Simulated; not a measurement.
# Counting the atoms in a cell of LiPd

LiPd (space group Pm3̄m, No. 221), with a = 2.938 Å. This is the relaxed structure, by PBEsol.

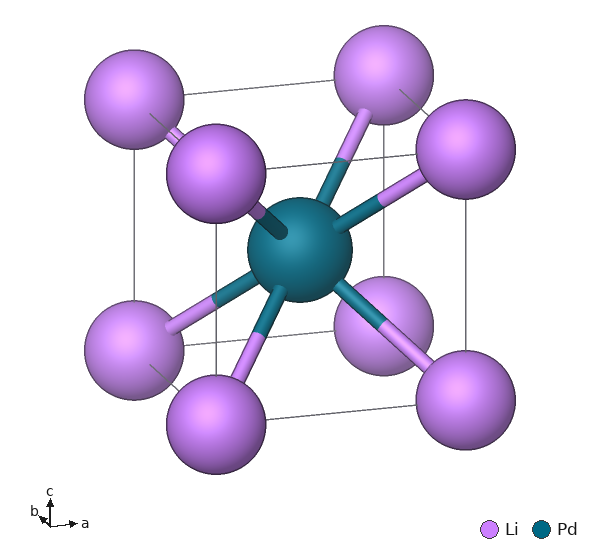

The picture shows more atoms than one cell owns: a corner is shared by eight cells, an edge by four and a face by two. That gives:

| element | place | drawn | share of each | atoms |
| --- | --- | --- | --- | --- |
| Li | at a corner | 8 | 1/8 | 1 |
| Pd | inside | 1 | 1 | 1 |

So the cell holds 1 Li and 1 Pd, which is one formula unit of LiPd.

Its volume is 25.37 Å³ and the atoms in it weigh 113.36 u, so the density is 113.36 × 1.6605 / 25.37 = 7.42 g/cm³.

Cost of the run (cell relaxation, PBEsol, LiPd, 2 atoms, k-mesh 16×16×16, cutoff 420 eV): 2.3 s of wall time on 4 threads of Arm Neoverse V2, shared host.
